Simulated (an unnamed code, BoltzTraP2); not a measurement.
**MgTe: band edges, effective masses and transport**

How do electrons and holes move in MgTe? Find the band edges, their curvature and the transport coefficients against doping.

Method: DFT LDA, scalar-relativistic, plane waves, PAW, in the unnamed code.

## (1) Set-up

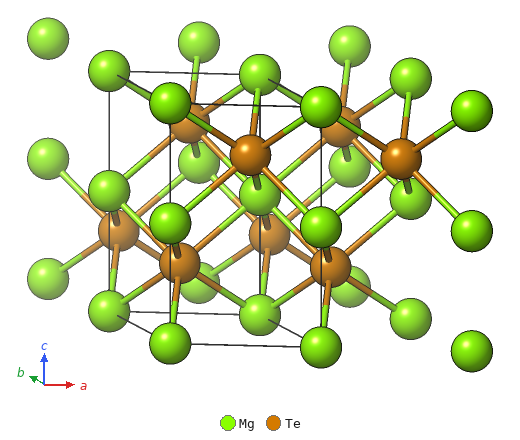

Start, viewed slightly off an axis; magnesium green, tellurium orange. 2×2×1 cells are drawn. Bonds to atoms that aren't drawn are left out. Some periodic images of atoms are drawn too.

## (2) A first look on a coarse mesh

A coarse mesh with broad smearing shows cheaply whether there is a gap and how far the cell is from rest. The later settings follow from it.

Contents of input.yaml:

```yaml
crystal:
  lattice:
    - [4.214294, 0.0, 0.0]
    - [-2.107147, 3.649686, 0.0]
    - [0.0, 0.0, 6.862112]
  atoms:
    - { symbol: Mg, position: [0.0, 0.0, 0.5] }
    - { symbol: Mg, position: [0.0, 0.0, 0.0] }
    - { symbol: Te, position: [0.333333, 0.666667, 0.25] }
    - { symbol: Te, position: [0.666667, 0.333333, 0.75] }
kpoints:
  mp_grid: { grid: [6, 6, 4] }
hamiltonian:
  xc: lda
scf:
  occupations: { method: gaussian, width: 0.1 }
output:
  forces: true
  stress: true
  eigenvalues: true
```

On the command line:

```bash
> dft run input.yaml --threads 2 --pin off --max-ram 5120MiB --backend cpu --events-out ev --progress --plain --runs-dir out
```

Numbers of over 12 decimals in the logs are rounded to 6 here.

The program printed:

```text
Warning: the atoms were moved onto the symmetric positions of the space group found under crystal.symmetry.tolerance 1.0e-5 (fractional; no operation is sought that the atoms, as they stand in a round, miss by more than twice it, and no atom is moved by as much as it), and the run uses the moved positions. Before a round's move an operation carried an atom to 4.21e-6 Å from where it should land, the largest such dist [...]
Engine: dft, aarch64-unknown-linux-gnu
Pseudopotentials: kind: paw
Pseudopotential: Mg, paw, valence charge 10, recommended cutoff 420 eV (normal), Mg.paw
Pseudopotential: Te, paw, valence charge 16, recommended cutoff 420 eV (normal), Te.paw
Functional definition: SPW92
  exchange = slater_x
  correlation = pw_c
Crystal: 4 atoms, lattice volume = 105.545 Å³
Basis set: ecut = 420 eV, 2045 PW (Γ)
Bands: 32, of which v1, the nominal top of the filled ones, is band 26 counted from 1 (25 counted from 0)
Symmetry: 24 space group operations
Space group: P63/mmc (ITA 194), of the structure as read, at distance tolerance 4.7e-5 Å
k-points: 21 of 144
Non-local potential: Mg, projectors of the file, l = 0: 3, l = 1: 2, l = 2: 1
Non-local potential: Te, projectors of the file, l = 0: 2, l = 1: 2, l = 2: 2, l = 3: 2
PAW form: soft (Blöchl's): semilocal exchange-correlation on the pseudo side does not see the compensation charge
PAW frozen core: Mg, regenerated for the run's functional, and the local potential with it (the file was generated under x = pbe(κ = 0.804, μ = 0.219515), c = pbe(β = 0.066725))
PAW frozen core: Te, regenerated for the run's functional, and the local potential with it (the file was generated under x = pbe(κ = 0.804, μ = 0.219515), c = pbe(β = 0.066725))
PAW one-centre angular grid: Mg, 110 points (default); XC on 64 Gauss nodes
PAW one-centre angular grid: Te, 590 points (default); XC on 64 Gauss nodes
Initial density: superposition of atomic densities (neutral atoms: chi_scale 0, normalization atom), corrected by the library's trained network
Initial wavefunctions: pseudopotential atomic-orbital guess
Functional: x = slater, c = lda
SCF iter   1: F=—  HF=-17461.007738 eV  |F-HF|=—  |Δ(HF+E_count)|=         —  Δρ=5.40e-3  dr2=1.01e-2  ethr=1.77e-3  ⟨swp⟩=7.0  Hψ=3238  notcnv=0
preconditioner: auto → Resta (q_TF=auto, 2.425 Å⁻¹)  ε∞=3.7  [insulator: Δε(μ)=0.769 eV  Ē_g=8.753 eV  σ=0.100 eV  W_gap=1.00  n_scr=22 (ndim 8)  ℏωp=14.5 eV  f_vac=0.003  D(μ)=0.00/eV (n_scr^D=0)  ε∞_Penn≈3.7]
SCF iter   2: F=—  HF=-17460.998991 eV  |F-HF|=—  |Δ(HF+E_count)|=   8.75e-3  Δρ=2.28e-3  dr2=2.10e-3  ethr=1.95e-5  ⟨swp⟩=2.2  Hψ=1354  notcnv=0  defer=1
SCF iter   3: F=—  HF=-17460.998368 eV  |F-HF|=—  |Δ(HF+E_count)|=   6.23e-4  Δρ=5.61e-4  dr2=2.13e-4  ethr=4.03e-6  ⟨swp⟩=2.9  Hψ=1132  notcnv=0
automatic band count: iteration 3 solves 31 bands in place of 32: the levels show a gap, and the empty bands left out lie too high to hold charge; the band table lists the bands solved (type scf.n_extra_bands for more)
SCF iter   4: F=—  HF=-17460.998361 eV  |F-HF|=—  |Δ(HF+E_count)|=   6.59e-6  Δρ=4.99e-5  dr2=5.66e-6  ethr=4.10e-7  ⟨swp⟩=1.7  Hψ=673  notcnv=0
SCF iter   5: F=—  HF=-17460.998362 eV  |F-HF|=—  |Δ(HF+E_count)|=   1.60e-7  Δρ=1.87e-5  dr2=2.82e-7  ethr=1.09e-8  ⟨swp⟩=2.0  Hψ=1012  notcnv=0
SCF iter   6: F=-17460.998362 eV  HF=-17460.998362 eV  |F-HF|=6.10e-9  |Δ(HF+E_count)|=   3.70e-8  Δρ=4.05e-6  dr2=1.71e-8  ethr=1.92e-10  ⟨swp⟩=8.4  Hψ=3094  notcnv=0
SCF 1 converged in 6 iterations: F = -17460.998362 eV  dr2 = 1.71e-8
  greatest PAW one-centre occupation: 1.000 electrons in one spin orbital (limit 2), on the Mg atom at site 0 (counted from 0), in its partial waves of l = 0
SCF converged after 6 iterations
Free energy (F): -17460.998362 eV
Harris-Foulkes:  -17460.998362 eV  (|F-HF|=6.10e-9)
Internal energy: -17460.998362 eV  (E = F + TS)
E sigma→0 (E₀):  -17460.998362 eV
Fermi energy:    7.774159 eV
--- Per-component energies (eV) ---
  E_band       = -1213.428029
  E_kinetic    = 517.332182
  E_local      = -5630.352360  (includes V_loc(G=0)·N_el)
  E_nonlocal   = -416.206243
  E_hartree    = 2714.372182
  E_xc         = -306.273579
  E_vxc        = -285.944020  (∫ρ·V_xc dr)
  E_paw        = -9564.971685  (= ΣΔE_a)
  E_vpaw       = -826.997161  (= ΣTr[D̂ρ^β])
  E_aug_tail   = -0.000382  (compensation charges beyond the density's cutoff)
  E_ewald      = -4776.556759
  E_core_change = 1.658281  (= ΣΔE_core)
  E_smearing   = -0.000000  (= −TS)
  E_closure    = -0.000000  (closes the sum)
  Σ components = -17460.998362   (vs F -17460.998362, Δ=0.00e0)
--- Forces (eV/Å), atoms counted from 1 ---
  atom   1  Mg    -0.00000000    -0.00000000     0.00000000
  atom   2  Mg    -0.00000000    -0.00000000    -0.00000000
  atom   3  Te    -0.00000000     0.00000000     0.00000000
  atom   4  Te     0.00000000    -0.00000000     0.00000000
  max |Σ_I F_I| component: 4.34e-19 eV/Å
--- Stress (GPa, compression-positive) ---
       -2.536269       0.000000       0.000000
        0.000000      -2.536269       0.000000
        0.000000       0.000000      -2.641699
  P = ⅓ Tr σ = -2.5714 GPa (-25.714 kbar)
--- Band table (eV; the first three rows and the last of 21) ---
  k-point 0: bands = [... 22 lower, 6.8360, 7.2525, 7.2525, 7.4007, 9.0821, 10.3025, 12.5633, 12.7164, ... 1 higher]
  k-point 1: bands = [... 22 lower, 6.9006, 6.9006, 7.1971, 7.1971, 9.8185, 10.3315, 12.4582, 12.4582, ... 1 higher]
  k-point 2: bands = [... 22 lower, 7.0533, 7.0533, 7.0533, 7.0533, 10.2807, 10.2807, 12.3966, 12.3966, ... 1 higher]
  k-point 20: bands = [... 22 lower, 3.8181, 3.8181, 6.7075, 6.7075, 10.6988, 10.6988, 10.8069, 10.8069, ... 1 higher]
```

Run time: 2 s. Hardware: 2 threads of Arm Neoverse V1, shared host; peak memory 0.36 GiB.

This step gave:

* free energy: -17460.9984 eV
* pressure: -2.571 GPa
* energy per atom: -4365.2496 eV
* volume per atom: 26.39 Å³
* VBM k: 0, 0, 0
* CBM k: 0.3333, 0.3333, 0
* gap on the ground-state mesh: 0.7558 eV
* direct gap on the ground-state mesh: 1.681 eV

The cell starts stretched (-2.6 GPa), and the mesh shows a gap of 0.76 eV.

## (3) Relaxation

Gaps and masses hang on the geometry, which is therefore relaxed at this level first.

input.yaml, the sections that differ from step 2:

```yaml
kpoints:
  mp_grid: { grid: [9, 9, 4] }
scf:
  occupations: { method: gaussian, width: 0.02 }
output:
  forces: true
  stress: true
  eigenvalues: true
  write_density: true
  write_potential: true
  elf: true
  volumetric_format: npy
relax:
  adjacent_minimum: "off"
  f_tol: 0.005
  max_steps: 80
  cell: { stress_tol: 0.05 }
# crystal, hamiltonian: as in step 2
```

The program printed:

```text
[...]
Crystal: 4 atoms, lattice volume = 105.545 Å³
Basis set: ecut = 420 eV, 2045 PW (Γ)
Bands: 32, of which v1, the nominal top of the filled ones, is band 26 counted from 1 (25 counted from 0)
Symmetry: 24 space group operations
[...]
k-points: 36 of 324
[...]
SCF iter   1: F=—  HF=-17461.016165 eV  |F-HF|=—  |Δ(HF+E_count)|=         —  Δρ=5.38e-3  dr2=1.00e-2  ethr=1.77e-3  ⟨swp⟩=7.7  Hψ=5664  notcnv=0  defer=1
[...]
SCF iter   6: F=-17461.006587 eV  HF=-17461.006587 eV  |F-HF|=6.40e-9  |Δ(HF+E_count)|=   6.21e-8  Δρ=3.80e-6  dr2=1.89e-8  ethr=1.92e-10  ⟨swp⟩=13.6  Hψ=9366  notcnv=0
SCF 1 converged in 6 iterations: F = -17461.006587 eV  dr2 = 1.89e-8
[...]
relax step   1: F+E_penalty+E_count = -17461.00658666 eV  Δ(F+E_penalty+E_count) = +0.000e0 eV  max|allowed force component| = 2.458e-18 eV/Å  Δτ_max = 0.0000 Å  P = -2.590 GPa  Ω = 105.545 Å³  (6 SCF iters, dr2 threshold 1.00e-7 eV, accepted)
Crystal: 4 atoms, lattice volume = 97.820 Å³
Basis set: ecut = 420 eV, 1919 PW (Γ)
[...]
iter 1 solved again at ethr=1.32e-5 eV; its pass at ethr=3.10e-3 eV (dr2=6.84e-3 eV) is discarded
[...]
SCF iter   5: F=-17461.047454 eV  HF=-17461.047454 eV  |F-HF|=8.97e-9  |Δ(HF+E_count)|=   5.35e-8  Δρ=8.92e-6  dr2=7.57e-8  ethr=7.69e-10  ⟨swp⟩=11.9  Hψ=10375  notcnv=0
SCF 2 converged in 5 iterations: F = -17461.047454 eV  dr2 = 7.57e-8
  Residual-converged pass: ⟨swp⟩=1.0  Hψ=1296  notcnv=0  max |occ|·‖R‖ = 7.0e-9 eV (tolerance 1.0e-8 eV)  dr2=7.57e-8  dr2_onsite=2.35e-8  max |Δocc| = 4.8e-179
relax step   2: F+E_penalty+E_count = -17461.04745447 eV  Δ(F+E_penalty+E_count) = -4.087e-2 eV  max|allowed force component| = 2.566e-18 eV/Å  Δτ_max = 0.0000 Å  P = +1.180 GPa  Ω = 97.820 Å³  energy of the carried Pulay correction = +1.139e-3 eV  (5 SCF iters, dr2 threshold 4.00e-7 eV, accepted)
Crystal: 4 atoms, lattice volume = 100.114 Å³
Basis set: ecut = 420 eV, 1943 PW (Γ)
[...]
SCF iter   4: F=-17461.054925 eV  HF=-17461.054925 eV  |F-HF|=3.63e-8  |Δ(HF+E_count)|=   1.17e-6  Δρ=1.69e-5  dr2=3.61e-7  ethr=7.69e-10  ⟨swp⟩=10.1  Hψ=9622  notcnv=0
SCF 3 converged in 4 iterations: F = -17461.054925 eV  dr2 = 3.61e-7
relax step   3: F+E_penalty+E_count = -17461.05492475 eV  Δ(F+E_penalty+E_count) = -7.470e-3 eV  max|allowed force component| = 3.614e-18 eV/Å  Δτ_max = 0.0000 Å  P = -0.098 GPa  Ω = 100.114 Å³  energy of the carried Pulay correction = +7.921e-4 eV  (4 SCF iters, dr2 threshold 4.00e-7 eV, accepted)
[...]
relax step   4: F+E_penalty+E_count = -17461.05503735 eV  Δ(F+E_penalty+E_count) = -1.126e-4 eV  max|allowed force component| = 1.735e-18 eV/Å  Δτ_max = 0.0000 Å  P = -0.009 GPa  Ω = 99.942 Å³  energy of the carried Pulay correction = +8.179e-4 eV  (4 SCF iters, dr2 threshold 4.31e-8 eV, accepted)
[...]
SCF iter   5: F=-17461.054230 eV  HF=-17461.054230 eV  |F-HF|=7.28e-12  |Δ(HF+E_count)|=  6.91e-11  Δρ=6.56e-8  dr2=4.08e-12  ethr=1.00e-12  ⟨swp⟩=6.2  Hψ=5521  notcnv=0
SCF 5 converged in 5 iterations: F = -17461.054230 eV  dr2 = 4.08e-12
relax step   5: F+E_penalty+E_count = -17461.05423005 eV  Δ(F+E_penalty+E_count) = +8.073e-4 eV  max|allowed force component| = 1.662e-18 eV/Å  Δτ_max = 0.0000 Å  P = -0.010 GPa  Ω = 99.942 Å³  stress off target by 2.68e-2 GPa  SCF on the basis re-selected at this cell (its energy is not comparable with the rows above)  (5 SCF iters)
basis re-selected at this cell: Δ(F+E_penalty+E_count) = +8.073e-4 eV, ΔP = -0.002 GPa vs the last step (what re-selecting the basis moved, of the pressure what is left beyond the Pulay correction that the steps carried, after the strain that the cell walked since its last selection, with what the two solves' SCF thresholds leave and, on support functions, any second-order correction that the steps lacked; it is no m [...]
SCF converged after 5 iterations
Free energy (F): -17461.054230 eV
[...]
Internal energy: -17461.054230 eV  (E = F + TS)
E sigma→0 (E₀):  -17461.054230 eV
Fermi energy:    8.497435 eV
[...]
--- Stress (GPa, compression-positive) ---
       -0.001949       0.000000      -0.000000
        0.000000      -0.001949       0.000000
       -0.000000       0.000000      -0.026831
  P = ⅓ Tr σ = -0.0102 GPa (-0.102 kbar)
--- Band table (eV; the first three rows and the last of 36) ---
  k-point 0: bands = [... 22 lower, 7.4980, 7.9660, 7.9660, 8.1145, 10.1420, 11.0976, 13.2099, 13.4929, ... 2 higher]
  k-point 1: bands = [... 22 lower, 7.5701, 7.5701, 7.9034, 7.9034, 10.8071, 11.1464, 13.2033, 13.2033, ... 2 higher]
  k-point 2: bands = [... 22 lower, 7.7412, 7.7412, 7.7412, 7.7412, 11.1625, 11.1625, 13.1292, 13.1292, ... 2 higher]
  k-point 35: bands = [... 22 lower, 4.2584, 4.2584, 7.3484, 7.3484, 11.5119, 11.5119, 11.5191, 11.5191, ... 2 higher]
--- Relaxed structure (4 steps of the walk, 4 accepted, 1 SCFs on fresh bases) ---
  F+E_penalty+E_count = -17461.05423005 eV   max|allowed force component| = 1.662e-18 eV/Å   (the final SCF, on the basis selected at the relaxed cell)
  cell:  # Å, volume = 99.9422 Å³
    - [4.136557, 0.0, 0.0]
    - [-2.068279, 3.582364, 0.0]
    - [0.0, 0.0, 6.744350]
  atoms:
    - { symbol: Mg, position: [0, 0, 0.5] }
    - { symbol: Mg, position: [0, 0, 0.0] }
    - { symbol: Te, position: [0.333333, 0.666667, 0.25] }
    - { symbol: Te, position: [0.666667, 0.333333, 0.75] }
```

Elapsed: 19 s, on 2 threads; peak memory 0.41 GiB; 37 s of CPU time.

The steps of the relaxation:

| step | energy less that of the first step (eV) | largest force component (eV/Å) | pressure (GPa) | volume (Å³) |
| --- | --- | --- | --- | --- |
| 1 | 0.0000 | 0.0000 | -2.59 | 105.55 |
| 2 | -0.0409 | 0.0000 | 1.18 | 97.82 |
| 3 | -0.0483 | 0.0000 | -0.10 | 100.11 |
| 4 | -0.0484 | 0.0000 | -0.01 | 99.94 |
| 5* | -0.0476 | 0.0000 | -0.01 | 99.94 |

Relaxation steps marked * repeat the geometry before them on a plane-wave basis chosen anew for their cell, so energy and pressure can jump there.

Forces are held to the 24 operations that the run works with; a distortion that breaks them can't arise in this run.

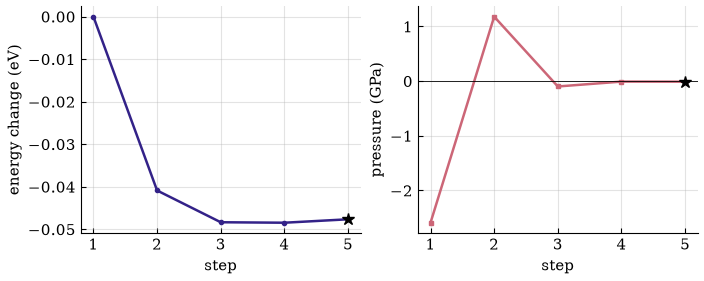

Energy and pressure along the relaxation. Stars mark steps on a basis chosen anew.

| conventional cell, symmetrised | before | after | change |
| --- | --- | --- | --- |
| a (Å) | 4.214 | 4.137 | -1.8 % |
| b (Å) | 4.214 | 4.137 | -1.8 % |
| c (Å) | 6.862 | 6.744 | -1.7 % |
| volume (Å³/atom) | 26.39 | 24.99 | -5.3 % |

Numbers from this step:

| Item | Value |
| --- | --- |
| free energy | -17461.0542 eV |
| pressure | -0.01024 GPa |
| energy per atom | -4365.2636 eV |
| volume per atom | 24.99 Å³ |
| gap on the ground-state mesh | 0.7663 eV |
| direct gap on the ground-state mesh | 2.028 eV |

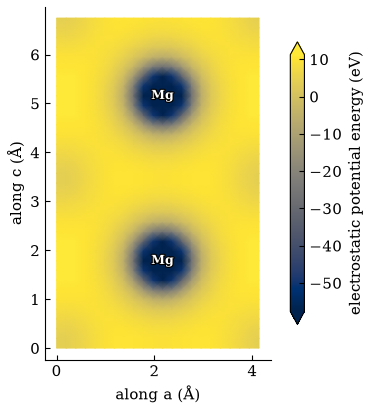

Electrostatic potential energy in the ac plane at fractional y = 1.000, with atoms of Mg within 0.2 Å of it. With pseudopotentials it is smooth inside the atoms' cores, unlike the true potential. The map starts off the cell's origin, so that atoms lie inside it.

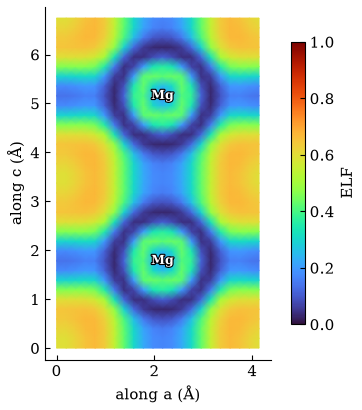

ELF in the ac plane at fractional y = 1.000, with atoms of Mg within 0.2 Å of it. It is the smooth field of the valence electrons, not physical close to the nuclei. The map starts off the cell's origin, so that atoms lie inside it.

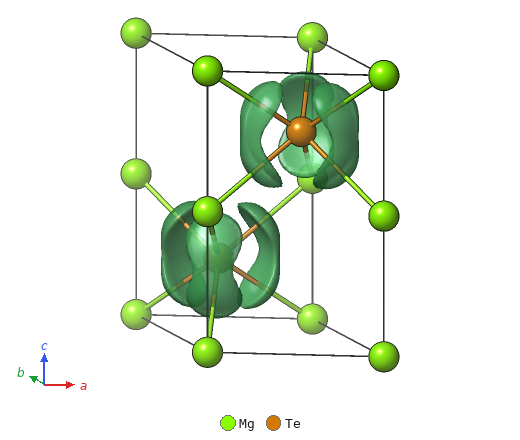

Surface of ELF = 0.7. Bonds to atoms that aren't drawn are left out.

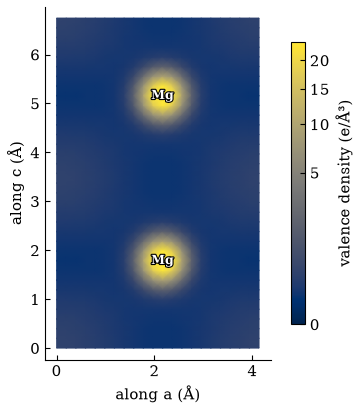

Valence density in the ac plane at fractional y = 1.000, with atoms of Mg within 0.2 Å of it. It is the smooth field of the valence electrons, not physical close to the nuclei. The map starts off the cell's origin, so that atoms lie inside it. The colour scale is stretched toward low values.

[end of part 1 of 3]

[Launcher and loader lines and one remark on files are left out of these logs.]

[Logs are printed without paths, hosts, clocks, repeated set-up lines and the standing remarks that a program may print on its own settings, such as how far it seeks lower states.]

[Hosts, paths, dates, database ids (printed as entryN), source tags and the programs' standing remarks are cut or masked in the printed files.]
